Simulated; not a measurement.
System: Ge.

Input file:

```
crystal:
  lattice:
    - [0.0, 2.82891, 2.82891]
    - [2.82891, 0.0, 2.82891]
    - [2.82891, 2.82891, 0.0]
  atoms:
    - { symbol: Ge, position: [0.75, 0.75, 0.75] }
    - { symbol: Ge, position: [0.5, 0.5, 0.5] }
hamiltonian:
  xc: pbe
  pseudopotentials: { kind: paw, source: dft }
kpoints:
  mp_grid: { grid: [8, 8, 8] }
  band_path:
    path:
      - [[0.0, 0.0, 0.0], [0.5, 0.0, 0.5], [0.5, 0.25, 0.75], [0.375, 0.375, 0.75], [0.0, 0.0, 0.0], [0.5, 0.5, 0.5], [0.625, 0.25, 0.625], [0.5, 0.25, 0.75], [0.5, 0.5, 0.5], [0.375, 0.375, 0.75]]
      - [[0.625, 0.25, 0.625], [0.5, 0.0, 0.5]]
    npoints: 14
scf:
  occupations: { method: fermi_dirac, width: 0.05 }
  n_extra_bands: 6
output:
  forces: true
  stress: true
  eigenvalues: true
  fatbands: false
  write_density: true
  write_potential: true
  elf: true
  volumetric_format: npy
```

Run with:

```sh
dft run input.yaml --threads 2 --pin off --max-ram 5120MiB --backend cpu --events-out ev --progress --plain --runs-dir out
```

Below, planes, directions and counts refer to the conventional cell (a = 5.66 Å, b = 5.66 Å, c = 5.66 Å, α = 90.00°, β = 90.00°, γ = 90.00°).

Space group Fd-3m; computed pressure about 4 GPa in this cell.

These are results of Kohn-Sham DFT of a periodic cell, PBE, built-in PAW earlier set, not measurements.

Predict the valence pseudo-density and electron localisation function between the atoms.

Answer. Ge–Ge (2.45 Å): the density is about 0.51 e/Å³ at the midpoint; the ELF peaks at about 0.75 between the atoms: a covalent bond.

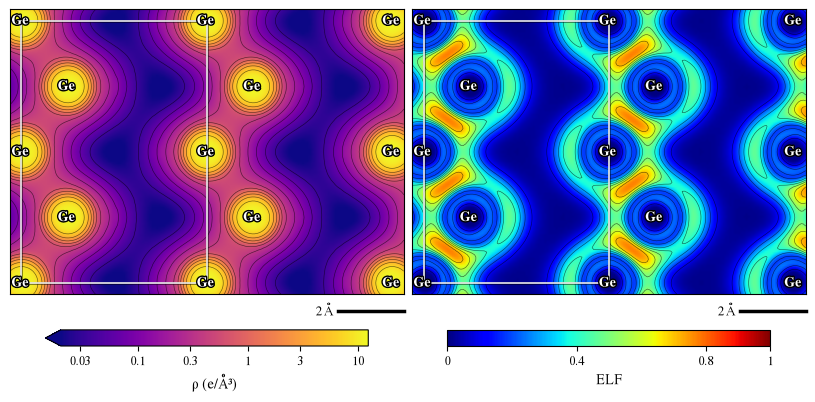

Computed valence pseudo-density and electron localisation function on the (101) plane of the conventional cell, in this order. 

Cost: the PBE band structure behind this (2 atoms in its input) took 4 s of wall time on 2 threads of AMD EPYC 7B13 (Zen 3), with a peak memory of 0.51 GiB. The host was shared, and the program was a development build.
